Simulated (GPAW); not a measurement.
Consider AgI (F-43m).

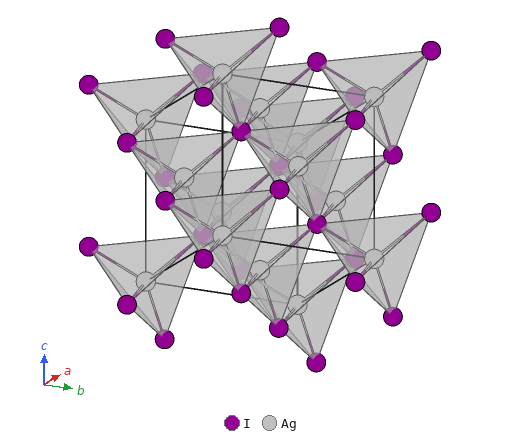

The structure (iodine purple, silver light grey). Some periodic images of atoms are drawn too.

```cif
data_structure
_symmetry_space_group_name_H-M 'P 1'
_symmetry_Int_Tables_number 1
_cell_length_a 4.5771
_cell_length_b 4.5771
_cell_length_c 4.5771
_cell_angle_alpha 60.000
_cell_angle_beta 60.000
_cell_angle_gamma 60.000
_cell_volume 67.80
loop_
_atom_site_label
_atom_site_type_symbol
_atom_site_fract_x
_atom_site_fract_y
_atom_site_fract_z
_atom_site_occupancy
I1 I 0.75000 0.75000 0.75000 1
Ag2 Ag 0.00000 0.00000 0.00000 1
```

Absorber: atom 1, with 4 Ag at 2.80 Å (tetrahedral, site symmetry -43m). Method: GPAW, LDA, full core hole (charged cell), 12-atom cell with 7.9 Å between holes, 3×3×3 k points, dipole transitions, Gaussian full width 10.6 eV.

The database entry behind the starting cell differs from later determinations by our own check (about 0.3 % short), so it need not match the best structure at ambient conditions.

Predict the near-edge structure at the I K edge.

Main maxima up to 28 eV above the zero (height): no clear maximum. A K edge sees empty p states on the absorber. 

The I K spectrum (energy from the lowest empty level; intensity scaled to a mean of 1 over the first 20 eV):

```csv
E (eV),intensity
-2.0,0.33
-0.5,0.48
1.0,0.65
2.5,0.81
4.0,0.93
5.5,1.02
7.0,1.06
8.5,1.07
10.0,1.06
11.5,1.06
13.0,1.06
14.5,1.07
16.0,1.08
17.5,1.09
19.0,1.10
20.5,1.11
22.0,1.12
23.5,1.13
25.0,1.14
26.5,1.16
28.0,1.16
29.5,1.17
31.0,1.16
```

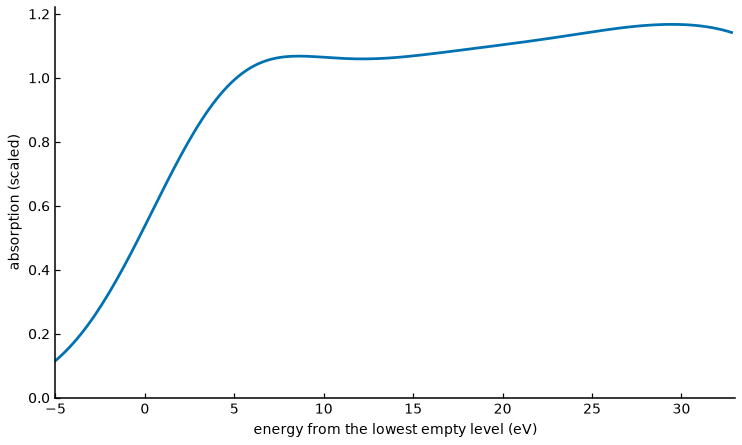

The I K edge.

The script folds with a Gaussian, whereas the core hole's own line is a Lorentzian, so the onset is too steep and the first peak too high. The structure is a published determination, not relaxed.

Wall times of the underlying runs (GPAW, LDA, AgI, cutoff 430 eV), all on 4 MPI ranks of Arm Neoverse V2, shared host:

| run | atoms | k-mesh | spectrum's k-mesh | empty bands | core hole | wall time |
| --- | --- | --- | --- | --- | --- | --- |
| SCF | 2 | 7×7×7 | – | – | – | 5.4 s |
| core-level spectrum | 12 | 3×3×3 | 3×3×3 | 244 | FCH | 5.4 min |

[Banner, clock and machine lines of the logs are left out without a mark of their own.]

[Logs are printed without paths, hosts, clocks, repeated set-up lines and the standing remarks that a program may print on its own settings, such as how far it seeks lower states.]

[Hosts, paths, dates, database ids (printed as entryN), source tags and the programs' standing remarks are cut or masked in the printed files.]

[Lists of maxima count a maximum above −3 eV only where it reaches 4 % of the highest in the window and stands out from its surroundings by 2 % of it (1.5 % where it reaches 55 %); shoulders and weaker maxima are passed over, and of the rest the first, up to two pre-edge ones and the few strongest are named.]
